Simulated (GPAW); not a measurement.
# Local fields in the response of CsCl

CsCl, cubic, space group Pm3̄m (No. 221), a = 4.123 Å. GPAW computed the response with PBE, in the random-phase approximation with local fields, on a mesh of 12 × 12 × 12 k-points, with Lorentzian lines of 0.20 eV full width, widened afterwards by a Gaussian of 0.30 eV to dampen the ripples of the k-mesh.

An outer field makes the electrons answer unevenly within the cell, and that unevenness acts back on them. Leaving it out gives the dashed curve.

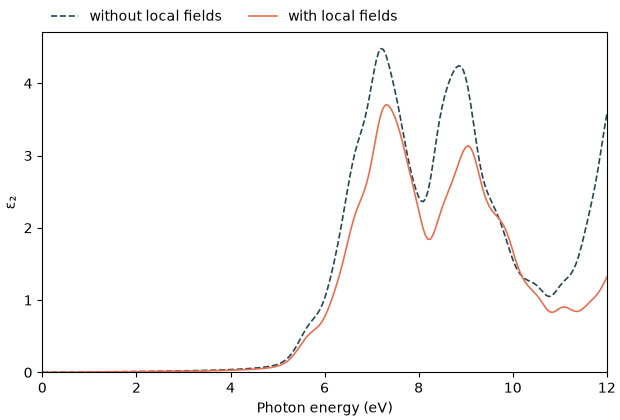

Local fields take the electrons' dielectric constant ε∞ from 3.12 to 2.65, a change of −15.0 %. Over the range shown they shrink the area under ε₂ by 24 %. The tallest peak of ε₂ stays near 7.3 eV while its height goes from 4.48 to 3.70.

Small bumps, above all near the onset, can be left over from the k-mesh. No excitons are included, and in a crystal with so wide a gap they dominate the measured onset. Since PBE tends to underestimate gaps, a measured spectrum probably starts at higher energy, and what the run absorbs below the true gap is an error of the functional.

Wall times in the study that this comes from, which may hold more runs than are used here (GPAW, PBE, CsCl, 2 atoms, cutoff 450 eV), all on 1 thread of Arm Neoverse V1, shared host:

| run | k-mesh | local-field cutoff | wall time |
| --- | --- | --- | --- |
| SCF | 6×6×6 | – | 6.1 s |
| states at fixed density | 12×12×12 | – | 2.6 min |
| dielectric function | 12×12×12 | 60 eV | 19 s |

Each time is that of one step. Some steps read the files of earlier runs, which need not all be listed here.
